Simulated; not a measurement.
**CoF+ (quartet): inputs that go wrong**

3 inputs are run for CoF+ (quartet) as typed; the log has to tell whether the result can be used and what must change.

Method: the settings change from run to run; program: unnamed code, Gaussian basis.

16 further runs of the same task are left out: 2 for a known fault of the program, 5 that didn't finish, 9 set aside as unsound or not needed.

## (1) The system

The geometry is a PBE0/def2-TZVP stationary point (not a proven minimum) of the parent state, kept for this charge and spin.

2 atoms, charge 1, spin multiplicity 4.

Atoms are counted from 1 here; the program's logs count them from 0.

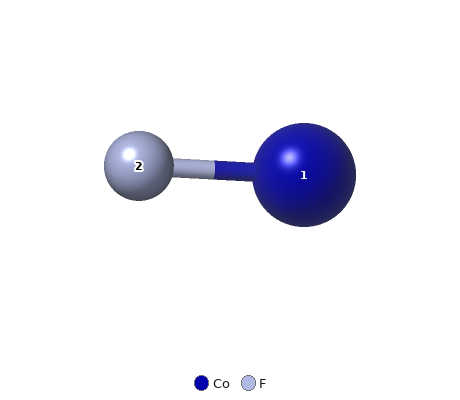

The structure; cobalt blue, fluorine light blue; atoms are numbered from 1 in the order of the file.

## (2) Attempt 1

in.yaml

```yaml
crystal:
  periodic: [false, false, false]
  atoms:
    - {symbol: Co, position_ang: [0.000000, 0.000000, 0.000000]}
    - {symbol: F, position_ang: [0.000000, 0.000000, 1.775600]}
basis:
  gaussian: {orbitals: def2-SVP}
total_charge: 1
magnetization: {spin_polarized: false, initial_magnetization: 3}
correlation: {method: sc_nevpt2, electrons: outside_noble_gas, active_space: {window: {electrons: 40, orbitals: 30}}}
accuracy: high
scf: {lower_state_search: off}
```

The run is started by

```console
$ dft run in.yaml --threads 1 --pin off --events-out ev --progress --plain --max-ram 2393MiB
```

Standard output:

```text
Functional definition: HF
  name "HF"
  cite "Fock, Z. Phys. 61, 126 (1930) doi:10.1007/BF01340294"
  parent pbe
  exchange = exact_x
  correlation = 0
these checks for a lower state are left out or cut short: stability, starts, cluster_reference, orbital_swaps, neighbouring_geometries, increment
829 factors; integrals over basis functions are off by at most 4.0e-9 eV
mean field evaluation 1: about -40274.8320 eV, gradient 5.2e1 eV
mean field evaluation 2: about -40274.9276 eV, gradient 5.1e1 eV
mean field evaluation 4: about -40279.6731 eV, gradient 4.8e0 eV
mean field evaluation 8: about -40279.7900 eV, gradient 5.9e-1 eV
mean field evaluation 16: about -40279.7918 eV, gradient 1.4e-2 eV
mean field evaluation 32: about -40280.9863 eV, gradient 3.9e-1 eV
mean field -40281.00412211 eV, -1480.2995980423 hartree, gradient 2.0e-8 eV, S^2 3.750000; 0 other end points of the search recorded, 0 dependent functions left out
reference -40281.00412211 eV, -1480.2995980423 hartree; 19, 16 occupied and 26, 29 virtual orbitals, 829 factors
Error: 40 electrons in 30 orbitals form no window around the highest filled level of the reference
```

It took 0.72 s on 1 thread of Arm Neoverse V2, shared host.

**Diagnosis.** The run stopped with an error. The active window can't be built from these electrons and orbitals. Fix: choose counts that fit the spin, the electrons and the basis.

## (3) Attempt 2

in.yaml

```yaml
crystal:
  periodic: [false, false, false]
  atoms:
    - {symbol: Co, position_ang: [0.000000, 0.000000, 0.000000]}
    - {symbol: F, position_ang: [0.000000, 0.000000, 1.775600]}
basis:
  gaussian: {orbitals: def2-SVP, fitting: {mean_field: def2-universal-jkfit}}
total_charge: 1
magnetization: {spin_polarized: false, initial_magnetization: 3}
correlation: {active_space: {window: {electrons: 5, orbitals: 5}, states: [{multiplicity: 4, irrep: E1u, weights: [1]}]}}
scf: {lower_state_search: light}
```

Launched as before.

Standard output:

```text
Functional definition: HF
  name "HF"
  cite "Fock, Z. Phys. 61, 126 (1930) doi:10.1007/BF01340294"
  parent pbe
  exchange = exact_x
  correlation = 0
341 factors; integrals over basis functions are off by at most 8.7e-2 eV
mean field evaluation 1: about -40274.9251 eV, gradient 5.1e1 eV
mean field evaluation 2: about -40278.4182 eV, gradient 2.7e1 eV
mean field evaluation 4: about -40279.7485 eV, gradient 3.5e0 eV
mean field evaluation 8: about -40279.7877 eV, gradient 2.3e-2 eV
mean field evaluation 16: about -40280.7127 eV, gradient 1.6e-1 eV
mean field evaluation 32: about -40281.0000 eV, gradient 1.6e-6 eV
mean field evaluation 64: about -40280.9475 eV, gradient 1.1e-6 eV
mean field evaluation 96: about -40280.9998 eV, gradient 7.2e-2 eV
mean field evaluation 128: about -40280.9998 eV, gradient 5.6e-2 eV
mean field evaluation 160: about -40280.9475 eV, gradient 1.9e-4 eV
mean field -40280.99999231 eV, -1480.2994462749 hartree, gradient 1.3e-6 eV, S^2 3.750000; 18 other end points of the search recorded, 0 dependent functions left out
mean field evaluation 192: about -40280.9475 eV, gradient 2.1e-6 eV
reference -40280.94754890 eV, -1480.2975190152 hartree; 19, 16 occupied and 26, 29 virtual orbitals, 341 factors
Error: the irrep E1u is not accepted for these orbitals, which take A1, B1, B2, A2, or 1 to 4
```

It took 3.7 s on 1 thread of Arm Neoverse V2, shared host.

**Diagnosis.** The run stopped with an error. The symmetry label isn't in the molecule's group. To mend it, name an irrep that the log lists.

## (4) Attempt 3

in.yaml

```yaml
crystal:
  periodic: [false, false, false]
  atoms:
    - {symbol: Co, position_ang: [0.050000, 0.300000, 1.775600]}
    - {symbol: F, position_ang: [0.000000, 0.000000, 1.775600]}
basis:
  gaussian: {orbitals: def2-SVP}
total_charge: 1
magnetization: {spin_polarized: false, initial_magnetization: 3}
correlation: {method: sc_nevpt2, electrons: outside_noble_gas, active_space: {window: {electrons: 7, orbitals: 6}}}
```

Same command.

Standard output (excerpt; [...] marks lines left out):

```text
Functional definition: HF
  name "HF"
  cite "Fock, Z. Phys. 61, 126 (1930) doi:10.1007/BF01340294"
  parent pbe
[...]
468 factors; integrals over basis functions are off by at most 1.6e-4 eV
[...]
a density is far from that of the atoms, so the factors are made again for it
537 factors; integrals over basis functions are off by at most 2.9e-5 eV
[...]
mean field -38132.18414621 eV, -1401.3319204504 hartree, gradient 4.8e-6 eV, S^2 3.750000; 1 other end points of the search recorded, 0 dependent functions left out
reference -38132.18414621 eV, -1401.3319204504 hartree; 19, 16 occupied and 26, 29 virtual orbitals, 537 factors
state -38132.53078416 eV, -1401.3446591603 hartree
state -38132.53078416 eV, -1401.3446591603 hartree; corrected -38138.18765194 eV, -1401.5525452169 hartree
Total energy: -38138.18765194 eV, -1401.5525452169 hartree
```

Run time: 2.4 s. Hardware: 1 thread of Arm Neoverse V2, shared host.

Diagnosis: The run converged, which proves nothing about the input. One atom lies on top of another. The shortest distance is 0.30 Å, against 1.78 Å in the geometry of step 1. Its energy belongs to another geometry. To mend it, restore its position.

## (5) How the runs ended

```
attempt                   level                ended                                                               cause    time
      1  NEVPT2(40,30)/def2-SVP  stopped by an error  the active window can't be built from these electrons and orbitals  0.72 s
      2    CASSCF(5,5)/def2-SVP  stopped by an error                    the symmetry label isn't in the molecule's group   3.7 s
      3    NEVPT2(7,6)/def2-SVP            converged                                     one atom lies on top of another   2.4 s
```

2 stopped by an error, 1 converged. The input that converges on a wrong geometry or spin is the dangerous one: no error points at it, so geometry and ⟨S²⟩ have to be checked.
